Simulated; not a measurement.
# Charge states of Li_i in Li₂ZnCl₄

A Li interstitial, placed in a void with 6 neighbours (Li_i) in Li₂ZnCl₄ (Fd3̄m), in a supercell of 56 atoms. The total energies were computed with r²SCAN, at geometries from PBEsol. Formation energies are given with chemical potentials of the pure elements. For Li this is the Li-rich limit, where the defect costs the least; other conditions shift all charge states alike. Each straight piece belongs to one charge state, whose charge is the slope; dots mark the transition levels.

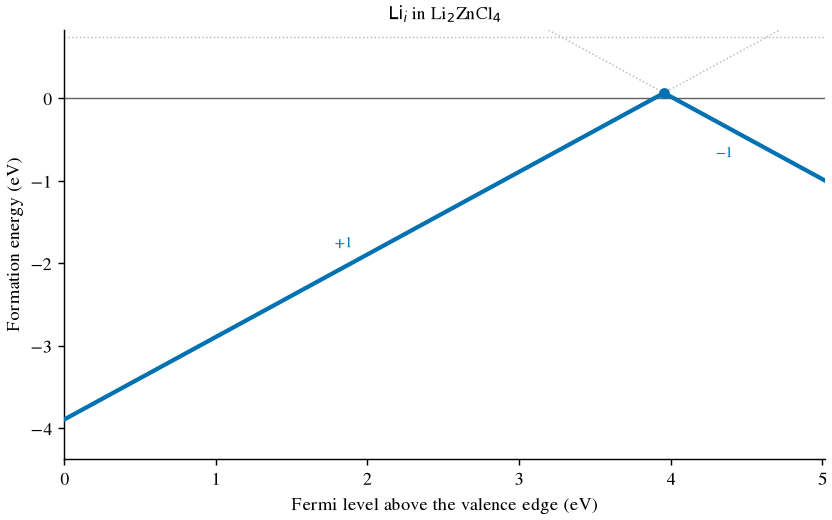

## Questions

1. Which charge state is the lowest with the Fermi level 1.0 eV above the valence edge, and what does the defect cost there?
2. Where is the level ε(+1/−1)?
3. Does it act as a donor or an acceptor when the Fermi level is in the middle of the gap?

## Answers

1. +1, at −2.89 eV.
2. 3.96 eV above the valence edge, which is 1.06 eV below the conduction edge.
3. As a donor: it is positively charged.

Where a line runs below zero the crystal would take up the defect until the Fermi level has moved. Charge states from +1 to −1 were run. Only this site was run; in some charge states another one may be lower. Charged states carry corrections for the periodic images and the potential's zero, of up to 0.32 eV. The gap is 5.02 eV in r²SCAN, as a rule still less than the measured one. Whether Li₂ZnCl₄ takes this structure at room conditions isn't tested here.

Wall times in the study that this comes from, which may hold more runs than are used here, all on 4 threads of Arm Neoverse V1, shared host:

| run | level | formula | atoms | charge | k-mesh | cutoff | wall time |
| --- | --- | --- | --- | --- | --- | --- | --- |
| SCF | r2SCAN | Li17Zn8Cl32 | 57 | -1 | 1×1×1 | 500 eV | 36 s |
| SCF | r2SCAN, spin-polarised | Li17Zn8Cl32 | 57 | 0 | 1×1×1 | 500 eV | 92 s |
| SCF | r2SCAN | Li17Zn8Cl32 | 57 | +1 | 1×1×1 | 500 eV | 31 s |
| SCF | r2SCAN | Li2ZnCl4 | 56 | 0 | 1×1×1 | 500 eV | 21 s |
| SCF and bands | r2SCAN | Li2ZnCl4 | 14 | 0 | 5×5×5 | 500 eV | 22 s |
| place-levels (post-processing) | r2SCAN | Li17Zn8Cl32 | 57 | 0 | – | – | 0.22 s |

Each time is that of one step. Some steps read the files of earlier runs, which need not all be listed here.
